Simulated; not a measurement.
ZnBr2 (model structure): absorbance of the free sheet against photon energy.

Level of theory: DFT, PBEsol, plane-wave PAW, default files, scalar-relativistic, independent-particle optical response without local fields. Settings: response mesh 15×15×1, line width 0.1 eV, cutoff 420 eV, fixed occupations, geometry relaxed. Values taken over the cell's volume include its vacuum. Excitons and phonon-assisted transitions are missing, and so are local fields; PBEsol gaps are as a rule too small, which pulls the onset down and the polarisability up.

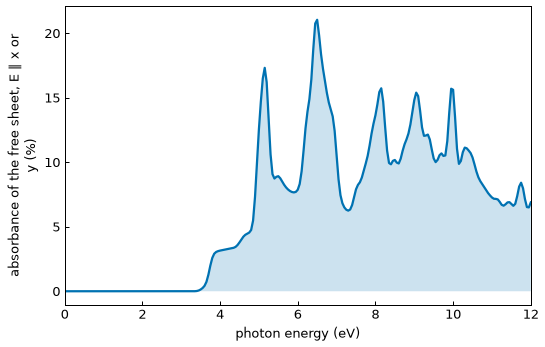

Absorbance of the free sheet, E ∥ x or y against photon energy.

Read off the main features.

Distinct peaks of the absorbance of the free sheet, E ∥ x or y stand at 5.15, 6.50, 8.15, 9.05 and 9.95 eV; the one at 6.5 eV is strongest. It passes 3 % of its top at 3.65 eV. Light drives vertical transitions, so the absorption sets in only above the least direct gap, 3.48 eV, apart from the broadening.

The absorbance of the free sheet, E ∥ x or y has structure finer than the step of the table below, so its rows give means over 0.5 eV, whole bins alone (the curve runs from 0 to 12 eV). Peaks (eV: height): 5.15: 17.3, 6.50: 21.0, 8.15: 15.7, 9.05: 15.4, 9.95: 15.7.

Absorbance of the free sheet, E ∥ x or y against photon energy; means over each step:

```csv
photon energy (eV),"absorbance of the free sheet, E ∥ x or y (%)"
3.0,0
3.5,0.390
4.0,3.04
4.5,3.85
5.0,11.4
5.5,9.04
6.0,9.07
6.5,17.8
7.0,10.6
7.5,7.74
8.0,13.2
8.5,10.4
9.0,13.5
9.5,11.0
10.0,12.2
10.5,10.0
11.0,7.41
11.5,7.04
```

The run (SCF and optical response, PBEsol, ZnBr2, 3 atoms, k-mesh 8×8×1, cutoff 420 eV, dense mesh 15×15×1) took 12 s on 4 threads of Intel Xeon Platinum 8488C (Sapphire Rapids), shared host.

[Logs are printed without paths, hosts, clocks, repeated set-up lines and the standing remarks that a program may print on its own settings, such as how far it seeks lower states.]

[Hosts, paths, dates, database ids (printed as entryN), source tags and the programs' standing remarks are cut or masked in the printed files.]
